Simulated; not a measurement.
C3H9NbO: single-point calculation

- system: C3H9NbO
- method: RKS PBE-QIDH (frozen core)/def2-TZVPP

The geometry comes from this level: PBE0-D4/def2-TZVP.

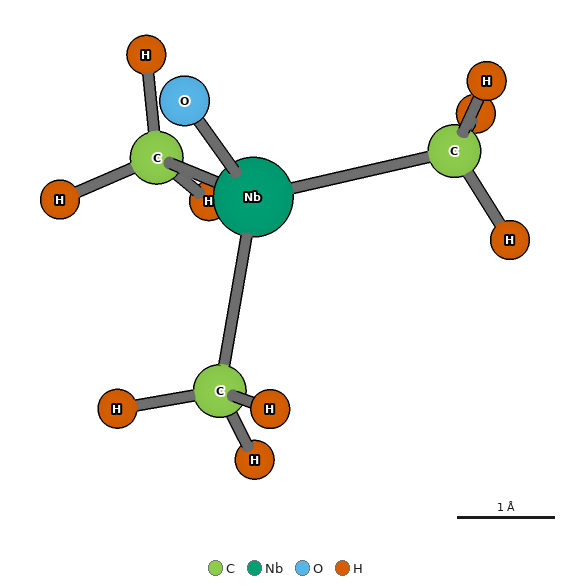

Figure 1. The structure as given in the input (ball-and-stick view, seen at a tilt). Sticks mark near contacts. Bond lengths as drawn: C–H 1.09 to 1.10 Å, C–Nb 2.15 Å and Nb–O 1.69 Å.

## The input
```yaml
crystal:
  periodic: [false, false, false]
  atoms:
    - {symbol: C, position_ang: [-1.710100, 1.173855, -0.071937]}
    - {symbol: Nb, position_ang: [0.222682, 0.270495, -0.336850]}
    - {symbol: C, position_ang: [1.422661, 0.362551, 1.448192]}
    - {symbol: C, position_ang: [0.085087, -1.738216, -1.099428]}
    - {symbol: O, position_ang: [1.051183, 1.159767, -1.509029]}
    - {symbol: H, position_ang: [-2.479998, 0.398165, -0.186605]}
    - {symbol: H, position_ang: [-1.772653, 1.548230, 0.959773]}
    - {symbol: H, position_ang: [-1.934589, 1.994923, -0.753575]}
    - {symbol: H, position_ang: [1.769875, 1.376678, 1.664608]}
    - {symbol: H, position_ang: [0.855962, -0.008883, 2.310938]}
    - {symbol: H, position_ang: [2.308664, -0.271735, 1.321581]}
    - {symbol: H, position_ang: [-0.368043, -2.400356, -0.351242]}
    - {symbol: H, position_ang: [1.070946, -2.132611, -1.364674]}
    - {symbol: H, position_ang: [-0.534576, -1.762161, -2.002952]}
basis:
  gaussian: {orbitals: def2-TZVPP}
hamiltonian: {xc: {name: PBE-QIDH}}
```

Hardware: 4 threads of Arm Neoverse V1, 23 GiB of memory available, shared host.

Launched with:
```bash
dft run in.yaml --threads 4 --pin off --events-out ev --progress --plain --max-ram 11315MiB
```

## Log
```
Functional definition: PBE-QIDH
  name "PBE-QIDH"
  cite "Brémond, Sancho-García, Pérez-Jiménez & Adamo, J. Chem. Phys. 141, 031101 (2014) doi:10.1063/1.4890314"
  cite "Perdew, Burke & Ernzerhof, Phys. Rev. Lett. 77, 3865 (1996) doi:10.1103/PhysRevLett.77.3865"
  parameter a = 3^(-1/3)
  parameter c = 1/3
  exchange = (1 - a)*pbe_x + a*exact_x
  correlation = (1 - c)*pbe_c + c*(mp2_os + mp2_ss)
1833 factors; integrals over basis functions are off by at most 1.1e-3 eV
mean field evaluation 1: about -6824.4823 eV, gradient 8.0e1 eV
mean field evaluation 2: about -6824.6286 eV, gradient 8.0e1 eV
mean field evaluation 4: about -6835.8842 eV, gradient 2.6e1 eV
mean field evaluation 8: about -6837.3008 eV, gradient 3.6e-1 eV
mean field evaluation 16: about -6837.3192 eV, gradient 1.3e-3 eV
mean field -6837.31918177 eV, -251.2668454285 hartree, gradient 3.9e-6 eV, S^2 0.000000; 0 other end points of the search recorded, 0 dependent functions left out
4 core orbitals not correlated: weight in the atoms' cores, before any rotation towards them, 1.000 or more for the frozen orbitals, at most 0.000 for the correlated occupied ones
reference -6837.31919936 eV, -251.2668460751 hartree; 20, 20 occupied and 282, 282 virtual orbitals, 1833 factors
second order -39.30898050 eV of doubles, -0.00000000 eV of singles
Total energy: -6850.42219286 eV, -251.7483722048 hartree
```

## Key numbers

```tsv
quantity	value
outcome	converged
total energy	−6850.4222 eV
mean-field energy	−6837.3192 eV
SCF solution under orbital rotations	stable
wall time	10 s (CPU time 37 s)
peak memory	0.97 GiB
```
